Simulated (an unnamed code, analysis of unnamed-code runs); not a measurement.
## Charge state 0 of V_P in AlP (F-43m)

Wanted: the geometry of V_P at charge 0 in AlP (F-43m), and the states that it brings. We take a cell of 64 host atoms with 1 P taken out.

Method: plane-wave PAW DFT, PBE; relaxation and single points of a defect supercell, in the unnamed code.

### Step 1. The structure

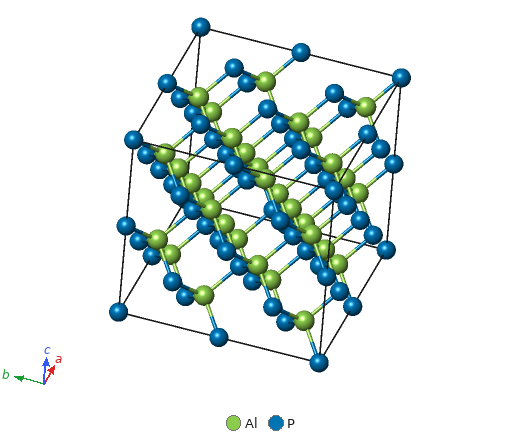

Start, viewed from a free direction; aluminium green, phosphorus blue. Bonds to atoms that aren't drawn are left out. Some periodic images of atoms are drawn too.

The cell holds 63 atoms: 32 Al and 31 P. Cell: a = 11.014 Å, b = 11.014 Å, c = 11.014 Å, α = 90.0°, β = 90.0°, γ = 90.0°. It derives from AlP (space group F-43m). Nearest the centre at fractional (0.375, 0.375, 0.375): Al11 at 2.38 Å, Al18 at 2.38 Å, Al56 at 2.38 Å, Al33 at 2.38 Å, P13 at 3.89 Å, P14 at 3.89 Å, P5 at 3.89 Å, P6 at 3.89 Å.

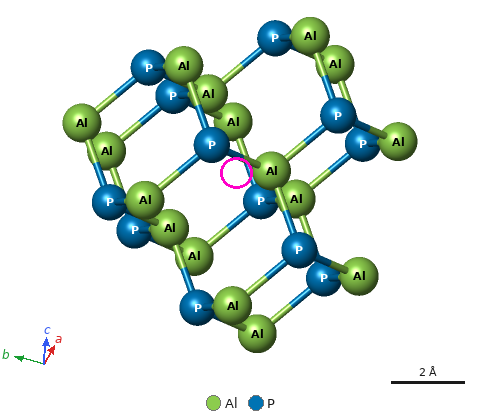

The atoms within 5 Å of the centre. A ring marks the centre wherever it is empty.

Coordinates:

```xyz
63
Lattice="11.0145 0.0000 0.0000 0.0000 0.0000 -11.0145 0.0000 11.0145 0.0000" Properties=species:S:1:pos:R:3 pbc="T T T"
Al    0.0000    0.0000    0.0000
Al    0.0000    2.7536   -2.7536
Al    2.7536    2.7536    0.0000
Al    2.7536    0.0000   -2.7536
P     1.3768    4.1304   -1.3768
P     1.3768    1.3768   -4.1304
P     4.1304    1.3768   -1.3768
Al    0.0000    5.5072    0.0000
Al    0.0000    8.2608   -2.7536
Al    2.7536    8.2608    0.0000
Al    2.7536    5.5072   -2.7536
P     1.3768    9.6376   -1.3768
P     1.3768    6.8840   -4.1304
P     4.1304    6.8840   -1.3768
P     4.1304    9.6376   -4.1304
Al    0.0000    0.0000   -5.5072
Al    0.0000    2.7536   -8.2608
Al    2.7536    2.7536   -5.5072
Al    2.7536    0.0000   -8.2608
P     1.3768    4.1304   -6.8840
P     1.3768    1.3768   -9.6376
P     4.1304    1.3768   -6.8840
P     4.1304    4.1304   -9.6376
Al    0.0000    5.5072   -5.5072
Al    0.0000    8.2608   -8.2608
Al    2.7536    8.2608   -5.5072
Al    2.7536    5.5072   -8.2608
P     1.3768    9.6376   -6.8840
P     1.3768    6.8840   -9.6376
P     4.1304    6.8840   -6.8840
P     4.1304    9.6376   -9.6376
Al    5.5072    0.0000    0.0000
Al    5.5072    2.7536   -2.7536
Al    8.2608    2.7536    0.0000
Al    8.2608    0.0000   -2.7536
P     6.8840    4.1304   -1.3768
P     6.8840    1.3768   -4.1304
P     9.6376    1.3768   -1.3768
P     9.6376    4.1304   -4.1304
Al    5.5072    5.5072    0.0000
Al    5.5072    8.2608   -2.7536
Al    8.2608    8.2608    0.0000
Al    8.2608    5.5072   -2.7536
P     6.8840    9.6376   -1.3768
P     6.8840    6.8840   -4.1304
P     9.6376    6.8840   -1.3768
P     9.6376    9.6376   -4.1304
Al    5.5072    0.0000   -5.5072
Al    5.5072    2.7536   -8.2608
Al    8.2608    2.7536   -5.5072
Al    8.2608    0.0000   -8.2608
P     6.8840    4.1304   -6.8840
P     6.8840    1.3768   -9.6376
P     9.6376    1.3768   -6.8840
P     9.6376    4.1304   -9.6376
Al    5.5072    5.5072   -5.5072
Al    5.5072    8.2608   -8.2608
Al    8.2608    8.2608   -5.5072
Al    8.2608    5.5072   -8.2608
P     6.8840    9.6376   -6.8840
P     6.8840    6.8840   -9.6376
P     9.6376    6.8840   -6.8840
P     9.6376    9.6376   -9.6376
```

The host's dielectric constants go in as inputs: 8.12 for the electrons alone, 10.38 with the ions, from a response run on this crystal (DFPT, PBE) at that run's own cell.

The cell's shortest repeat is 11.0 Å.

Spin is on, and the cell's moment is fixed at 1 μB.

### Step 2. Relaxation, PBE

Each atom starts 0.05 Å or so off its site in a random direction: a symmetric start keeps its symmetry, and would miss off-centre moves and Jahn–Teller distortions. Forces are taken at the zone centre alone. The electron count is odd, so at least one spin is unpaired; this run locks the moment at 1 μB.

q0_M1.relax_smeared/input.yaml reads:

```yaml
crystal:
  lattice:
    - [5.50722538, 0.0, 0.0]
    - [0.0, 0.0, -5.50722538]
    - [0.0, 5.50722538, 0.0]
  atoms:
    - { symbol: Al, position: [0.0, 0.0, 0.0] }
    - { symbol: Al, position: [0.0, 0.5, 0.5] }
    - { symbol: Al, position: [0.5, 0.0, 0.5] }
    - { symbol: Al, position: [0.5, 0.5, 0.0] }
    - { symbol: P, position: [0.25, 0.25, 0.75] }
    - { symbol: P, position: [0.25, 0.75, 0.25] }
    - { symbol: P, position: [0.75, 0.25, 0.25] }
    - { symbol: P, position: [0.75, 0.75, 0.75] }
  supercell: [2, 2, 2]
  defects: [{ vacancy: 7 }]
basis:
  ecutwfc: 420
  xc_grid: 2
hamiltonian:
  xc: pbe
kpoints:
  mp_grid: { grid: [1, 1, 1] }
magnetization:
  spin_polarized: true
  initial_magnetization: 1
  spin_locking: { lock_magnetization: hard }
scf:
  occupations: { method: fermi_dirac, width: 0.01 }
  max_iter: 80
output:
  forces: true
  charged_corrections: { epsilon: 8.12, static_epsilon: 10.38 }
relax:
  f_tol: 0.01
  max_steps: 80
  random_displacement: { amplitude: 0.05, seed: 8 }
checkpoint:
  write: "../q0_M1.relax_smeared.run"
  compress: false
  write_wavefunctions: true
  write_every: 100000
```

On the command line:

```console
dft run input.yaml --threads 4 --pin off --max-ram 7536MiB --backend cpu --events-out ev --progress --plain --runs-dir out
```

Numbers of over 12 decimals in the logs are rounded to 6 here.

Log:

```text
[... repeated set-up lines and file paths are left out, and long positions are rounded to six places ...]
Engine: dft, x86_64-unknown-linux-gnu
Pseudopotentials: kind: paw
Pseudopotential: Al, paw, valence charge 3, recommended cutoff 420 eV (normal), Al.paw
Pseudopotential: P, paw, valence charge 5, recommended cutoff 420 eV (normal), P.paw
Functional definition: PBE
  parameter kappa = 0.804
  parameter beta = 0.066725
  exchange = pbe_x(kappa = kappa, mu = beta*pi^2/3)
  correlation = pbe_c(beta = beta)
Crystal: 63 atoms, lattice volume = 1336.253 Å³
Basis set: ecut = 420 eV, 26001 PW (Γ), exchange–correlation on 150×150×150 points (8 copies of the dense FFT grid, shifted against one another)
Bands: 189, of which v1, the nominal top of the filled ones, is band 126 counted from 1 (125 counted from 0)
Symmetry: 1 space group operations
k-points: 1
Non-local potential: Al, projectors of the file, l = 0: 2, l = 1: 2, l = 2: 1
Non-local potential: P, projectors of the file, l = 0: 2, l = 1: 2, l = 2: 2
PAW form: soft (Blöchl's): semilocal exchange-correlation on the pseudo side does not see the compensation charge
PAW one-centre angular grid: Al, 110 points (default); XC on 64 Gauss nodes
PAW one-centre angular grid: P, 110 points (default); XC on 64 Gauss nodes
Initial density: superposition of atomic densities (chi_scale 0.1, normalization cell)
Starting moments: Σ|m| = 1 μB on 63 of 63 sites
Initial wavefunctions: pseudopotential atomic-orbital guess
Functional: x = pbe(κ = 0.804, μ = 0.219515), c = pbe(β = 0.066725)
SCF iter   1: F=—  HF=-40670.767937 eV  |F-HF|=—  |Δ(HF+E_count)|=         —  Δρ=2.36e-2 (↑2.32e-2 ↓2.36e-2)  dr2=4.50e1  dr2_m=3.58e-3  M=1.000 μB ∫|m|=1.000 μB  β_m=0.30  ethr=3.10e-3  ⟨swp⟩=9.0  Hψ=2122  notcnv=0  defer=58
preconditioner: auto → Resta (q_TF=auto, 2.065 Å⁻¹)  ε∞=4.4  [insulator: Δε(μ)=0.045 eV  Ē_g=8.682 eV  σ=0.010 eV  W_gap=0.81  n_scr=202 (ndim 8)  ℏωp=16.1 eV  f_vac=0.000  D(μ)=18.21/eV (n_scr^D=80)  ε∞_Penn≈4.4]
spin=Collinear: Resta preconditioning applied to the charge; magnetization (m = ρ↑ − ρ↓) channel mixes plain (no charge-response kernel on spin).
SCF iter   2: F=—  HF=-40663.599348 eV  |F-HF|=—  |Δ(HF+E_count)|=    7.17e0  Δρ=1.67e-2 (↑1.64e-2 ↓1.67e-2)  dr2=2.02e1  dr2_m=2.24e-3  M=1.000 μB ∫|m|=1.006 μB  β_m=0.60  ethr=3.10e-3  ⟨swp⟩=3.0  Hψ=593  notcnv=0  defer=113
SCF iter   3: F=—  HF=-40658.658770 eV  |F-HF|=—  |Δ(HF+E_count)|=    4.94e0  Δρ=3.01e-3 (↑2.96e-3 ↓3.01e-3)  dr2=4.37e-1  dr2_m=2.82e-4  M=1.000 μB ∫|m|=1.106 μB  β_m=0.77  ethr=3.10e-3  ⟨swp⟩=4.5  Hψ=770  notcnv=0  defer=113
SCF iter   4: F=—  HF=-40658.731588 eV  |F-HF|=—  |Δ(HF+E_count)|=   7.28e-2  Δρ=4.61e-4 (↑4.59e-4 ↓4.61e-4)  dr2=1.52e-2  dr2_m=1.45e-5  M=1.000 μB ∫|m|=1.156 μB  β_m=0.89  ethr=1.74e-4  ⟨swp⟩=2.5  Hψ=503  notcnv=0  defer=113
SCF iter   5: F=—  HF=-40658.750460 eV  |F-HF|=—  |Δ(HF+E_count)|=   1.89e-2  Δρ=1.56e-4 (↑1.56e-4 ↓1.43e-4)  dr2=1.72e-3  dr2_m=2.70e-6  M=1.000 μB ∫|m|=1.174 μB  β_m=0.94  ethr=6.05e-6  ⟨swp⟩=3.0  Hψ=533  notcnv=0  defer=113
SCF iter   6: F=—  HF=-40658.751646 eV  |F-HF|=—  |Δ(HF+E_count)|=   1.19e-3  Δρ=3.96e-5 (↑3.96e-5 ↓3.79e-5)  dr2=3.04e-4  dr2_m=1.59e-7  M=1.000 μB ∫|m|=1.179 μB  β_m=0.90  ethr=6.83e-7  ⟨swp⟩=2.5  Hψ=586  notcnv=0  defer=113
SCF iter   7: F=—  HF=-40658.751667 eV  |F-HF|=—  |Δ(HF+E_count)|=   2.16e-5  Δρ=9.49e-6 (↑9.49e-6 ↓8.68e-6)  dr2=1.01e-5  dr2_m=2.01e-8  M=1.000 μB ∫|m|=1.180 μB  β_m=0.94  ethr=1.21e-7  ⟨swp⟩=2.0  Hψ=456  notcnv=0  defer=113
SCF iter   8: F=-40658.751669 eV  HF=-40658.751669 eV  |F-HF|=4.01e-7  |Δ(HF+E_count)|=   2.15e-6  Δρ=3.00e-6 (↑3.00e-6 ↓2.74e-6)  dr2=1.23e-6  dr2_m=2.54e-9  M=1.000 μB ∫|m|=1.180 μB  ethr=9.96e-10  ⟨swp⟩=5.0  Hψ=1029  notcnv=0
SCF 1 converged in 8 iterations: F = -40658.751669 eV  dr2 = 1.23e-6
  greatest PAW one-centre occupation: 0.783 electrons in one spin orbital (limit 2), on the P atom at site 6 (counted from 0), in its partial waves of l = 0
relax step   1: F+E_penalty+E_count = -40658.75166887 eV  Δ(F+E_penalty+E_count) = +0.000e0 eV  max|allowed force component| = 1.007e0 eV/Å  Δτ_max = 0.0000 Å  (8 SCF iters, dr2 threshold 2.50e-6 eV, accepted)
[... the SCF cycles and remarks between the steps are left out from here to the last step ...]
relax step   2: F+E_penalty+E_count = -40659.56986636 eV  Δ(F+E_penalty+E_count) = -8.182e-1 eV  max|allowed force component| = 3.415e-1 eV/Å  Δτ_max = 0.0735 Å  (6 SCF iters, dr2 threshold 6.34e-5 eV, accepted)
relax step   3: F+E_penalty+E_count = -40659.64957032 eV  Δ(F+E_penalty+E_count) = -7.970e-2 eV  max|allowed force component| = 9.140e-2 eV/Å  Δτ_max = 0.0467 Å  (7 SCF iters, dr2 threshold 7.29e-6 eV, accepted)
relax step   4: F+E_penalty+E_count = -40659.65504543 eV  Δ(F+E_penalty+E_count) = -5.475e-3 eV  max|allowed force component| = 1.297e-2 eV/Å  Δτ_max = 0.0110 Å  (6 SCF iters, dr2 threshold 5.99e-7 eV, accepted)
SCF iter   1: F=—  HF=-40659.655944 eV  |F-HF|=—  |Δ(HF+E_count)|=         —  Δρ=5.54e-5 (↑5.42e-5 ↓5.54e-5)  dr2=2.25e-4  dr2_m=7.24e-8  M=1.000 μB ∫|m|=1.182 μB  β_m=0.30  ethr=5.89e-7  ⟨swp⟩=5.0  Hψ=889  notcnv=0  defer=113
SCF iter   2: F=—  HF=-40659.655933 eV  |F-HF|=—  |Δ(HF+E_count)|=   1.03e-5  Δρ=3.97e-5 (↑3.88e-5 ↓3.97e-5)  dr2=9.42e-5  dr2_m=4.16e-8  M=1.000 μB ∫|m|=1.182 μB  β_m=0.60  ethr=8.97e-8  ⟨swp⟩=1.0  Hψ=436  notcnv=0  defer=113
SCF iter   3: F=—  HF=-40659.655315 eV  |F-HF|=—  |Δ(HF+E_count)|=   6.18e-4  Δρ=8.10e-6 (↑7.91e-6 ↓8.10e-6)  dr2=4.22e-6  dr2_m=5.76e-9  M=1.000 μB ∫|m|=1.182 μB  β_m=0.80  ethr=3.75e-8  ⟨swp⟩=2.0  Hψ=421  notcnv=0  defer=113
SCF iter   4: F=—  HF=-40659.655316 eV  |F-HF|=—  |Δ(HF+E_count)|=   5.71e-7  Δρ=1.28e-6 (↑1.28e-6 ↓1.26e-6)  dr2=1.57e-7  dr2_m=7.88e-10  M=1.000 μB ∫|m|=1.182 μB  β_m=0.85  ethr=1.68e-9  ⟨swp⟩=2.5  Hψ=506  notcnv=0  defer=113
SCF iter   5: F=-40659.655316 eV  HF=-40659.655316 eV  |F-HF|=2.76e-10  |Δ(HF+E_count)|=   3.89e-8  Δρ=4.77e-7 (↑4.77e-7 ↓4.42e-7)  dr2=2.26e-8  dr2_m=1.38e-10  M=1.000 μB ∫|m|=1.182 μB  ethr=3.98e-11  ⟨swp⟩=4.5  Hψ=1028  notcnv=0
SCF 5 converged in 5 iterations: F = -40659.655316 eV  dr2 = 2.26e-8
relax step   5: F+E_penalty+E_count = -40659.65531592 eV  Δ(F+E_penalty+E_count) = -2.705e-4 eV  max|allowed force component| = 5.136e-3 eV/Å  Δτ_max = 0.0035 Å  (5 SCF iters, accepted)
NSCF: frozen V_eff on 1 k-points
the band table was solved once a step of the walk had ended and its energy, with any forces and stress, was formed, with the checks that follow a solve (2461 applications of the Hamiltonian). They found nothing against the state; [...]
SCF converged after 5 iterations
Magnetization: 1.0000 μB (126.0000 up, 125.0000 down)
Absolute magnetization: 1.1881 μB (∫|ρ↑−ρ↓|, with the PAW one-centre terms)
Spin contamination: 0.0021 ħ² per cell (⟨S²⟩ above its minimum at these occupations)
Per-site moments (μB) at R_I (Å): [(0.00354763, 0.980033), (0.00336695, 0.978759), (0.00367442, 0.978976), [... 60 left out ...]
Free energy (F): -40659.655316 eV
Harris-Foulkes:  -40659.655316 eV  (|F-HF|=2.76e-10)
Internal energy: -40659.655069 eV  (E = F + TS)
E sigma→0 (E₀):  -40659.655193 eV
Entropy (-TS):   -0.000247 eV (-0.004 meV/atom)
Fermi energy:    6.261226 (↑ 6.261360, ↓ 5.477979) eV
--- Per-component energies (eV) ---
  E_band       = 84.999204
  E_kinetic    = 2908.284592
  E_local      = -2785.810332  (includes V_loc(G=0)·N_el)
  E_nonlocal   = 1384.065175
  E_hartree    = 868.004375
  E_xc         = -3174.887980
  E_vxc        = -2804.577863  (∫ρ·V_xc dr)
  E_paw        = -32608.137923  (= ΣΔE_a)
  E_vpaw       = -352.970751  (= ΣTr[D̂ρ^β])
  E_aug_tail   = 0.000027  (compensation charges beyond the density's cutoff)
  E_ewald      = -7251.173004
  E_smearing   = -0.000247  (= −TS)
  E_closure    = 0.000000  (closes the sum)
  Σ components = -40659.655316   (vs F -40659.655316, Δ=0.00e0)
--- Forces (eV/Å), atoms counted from 1 ---
  atom   1  Al     0.00139571     0.00272345    -0.00171770
  atom   2  Al     0.00026551     0.00152370     0.00051911
  [... 2 atoms left out ...]
  atom   5  P     -0.00076568     0.00050313    -0.00105666
  atom   6  P     -0.00164918    -0.00040518    -0.00104376
  [... 4 atoms left out ...]
  atom  11  Al     0.00109682    -0.00198158     0.00107742
  [... 1 atom left out ...]
  atom  13  P     -0.00088124    -0.00011022     0.00227221
  atom  14  P     -0.00006451     0.00035286    -0.00041481
  [... 3 atoms left out ...]
  atom  18  Al     0.00513576     0.00237862     0.00316358
  [... 3 atoms left out ...]
  atom  22  P     -0.00032052     0.00040145    -0.00103559
  [... 7 atoms left out ...]
  atom  30  P      0.00079812     0.00093265     0.00083126
  [... 2 atoms left out ...]
  atom  33  Al     0.00355521    -0.00339545     0.00112985
  [... 22 atoms left out ...]
  atom  56  Al    -0.00016839    -0.00053602    -0.00023598
  [... 7 atoms left out ...]
  max |Σ_I F_I| component: 1.55e-5 eV/Å
--- Band table (eV) ---
  k-point 0 ↑: bands = ["-6.6443", "-5.8468", "-5.8265", "-5.8126", [... 181 left out ...] "10.5915", "10.6247", "10.6424", "10.6572"]
  k-point 0 ↓: bands = ["-6.6321", "-5.8345", "-5.8130", "-5.8063", [... 181 left out ...] "10.6025", "10.6766", "10.6969", "10.6971"]
--- Relaxed structure (5 steps of the walk, 5 accepted, 0 SCFs on fresh bases) ---
  F+E_penalty+E_count = -40659.65531592 eV   max|allowed force component| = 5.136e-3 eV/Å
  atoms:
    - { symbol: Al, position: [9.87731275738304e-6, -0.000666, -0.000643] }
    - { symbol: Al, position: [-0.000915, 0.250998, 0.251056] }
    [... 2 atoms left out ...]
    - { symbol: P, position: [0.126190, 0.127258, 0.374468] }
    - { symbol: P, position: [0.126130, 0.374364, 0.127216] }
    [... 4 atoms left out ...]
    - { symbol: Al, position: [0.250076, 0.251298, 0.499290] }
    [... 1 atom left out ...]
    - { symbol: P, position: [0.126245, 0.376162, 0.623320] }
    - { symbol: P, position: [0.375867, 0.126904, 0.623633] }
    [... 3 atoms left out ...]
    - { symbol: Al, position: [0.249693, 0.499518, 0.251044] }
    [... 3 atoms left out ...]
    - { symbol: P, position: [0.375887, 0.623618, 0.126946] }
    [... 7 atoms left out ...]
    - { symbol: P, position: [0.373291, 0.623524, 0.623611] }
    [... 2 atoms left out ...]
    - { symbol: Al, position: [0.498716, 0.251689, 0.251844] }
    [... 22 atoms left out ...]
    - { symbol: Al, position: [0.499000, 0.499016, 0.499169] }
    [... 7 atoms left out ...]
```

It took 56 s on 4 threads of Intel Xeon Platinum 8488C (Sapphire Rapids), shared host; peak memory 1.7 GiB; 3.4 min of CPU time.

The steps of the relaxation:

| step | energy less that of the first step (eV) | largest force component (eV/Å) |
| --- | --- | --- |
| 1 | 0.0000 | 1.0070 |
| 2 | -0.8182 | 0.3415 |
| 3 | -0.8979 | 0.0914 |
| 4 | -0.9034 | 0.0130 |
| 5 | -0.9036 | 0.0051 |

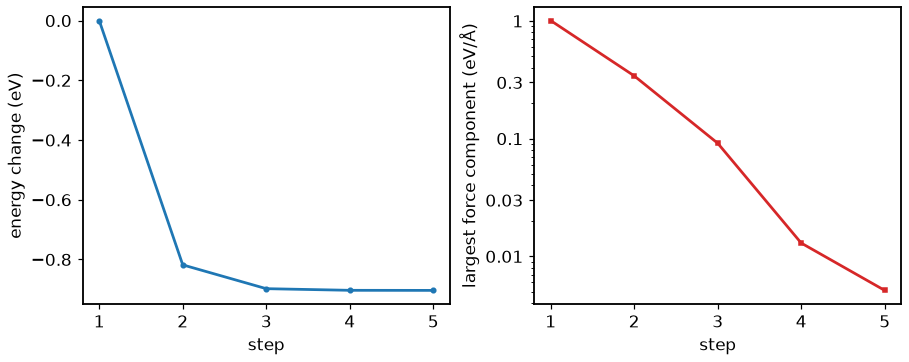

Energy and largest force along the relaxation.

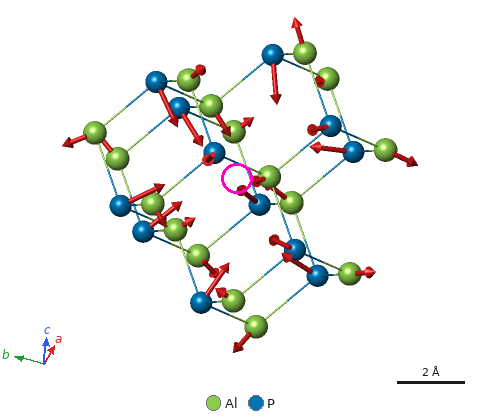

Displacements in the relaxation from the typed sites near the centre, exaggerated, the mean shift taken out; the longest in the cell stands for 0.03 Å. A ring marks the centre wherever it is empty.

The atoms that moved most (Å, from the sites as typed, ahead of the random displacement, the mean shift of all atoms taken out):

| atom | dx | dy | dz | length |
| --- | --- | --- | --- | --- |
| P7 | -0.014 | 0.020 | -0.020 | 0.032 |
| P37 | -0.019 | 0.023 | -0.009 | 0.031 |
| P13 | 0.019 | -0.022 | -0.010 | 0.031 |
| P52 | -0.019 | -0.010 | 0.022 | 0.031 |
| P36 | -0.019 | 0.010 | -0.022 | 0.031 |
| P30 | -0.013 | -0.019 | 0.019 | 0.030 |
| P45 | -0.018 | -0.022 | 0.010 | 0.030 |
| P5 | 0.018 | -0.009 | -0.022 | 0.030 |

The largest force component ends at 0.0051 eV/Å, within the tolerance of 0.01 eV/Å. The energy fell by 0.90 eV, counted from the randomly displaced start.

Neighbours of the ideal centre at the end:

| atom | distance (Å) |
| --- | --- |
| Al33 | 2.354 |
| Al56 | 2.367 |
| Al11 | 2.371 |
| Al18 | 2.377 |
| P37 | 3.858 |
| P36 | 3.859 |
| P7 | 3.861 |
| P52 | 3.864 |
| P45 | 3.865 |
| P5 | 3.867 |
| P6 | 3.868 |
| P22 | 3.868 |
| P14 | 3.869 |
| P13 | 3.871 |
| P30 | 3.872 |
| P20 | 3.872 |

(Part 1 of 2 ends here.)

[Logs are printed without paths, hosts, clocks, repeated set-up lines and the standing remarks that a program may print on its own settings, such as how far it seeks lower states.]

[Hosts, paths, dates, database ids (printed as entryN), source tags and the programs' standing remarks are cut or masked in the printed files.]

[A defect's name tells the site on which it was built; relaxed atoms can leave that site.]

[For some hosts the program warned that the k-mesh of the response run may be too coarse for force constants and the static dielectric constant; such warnings are not shown here.]
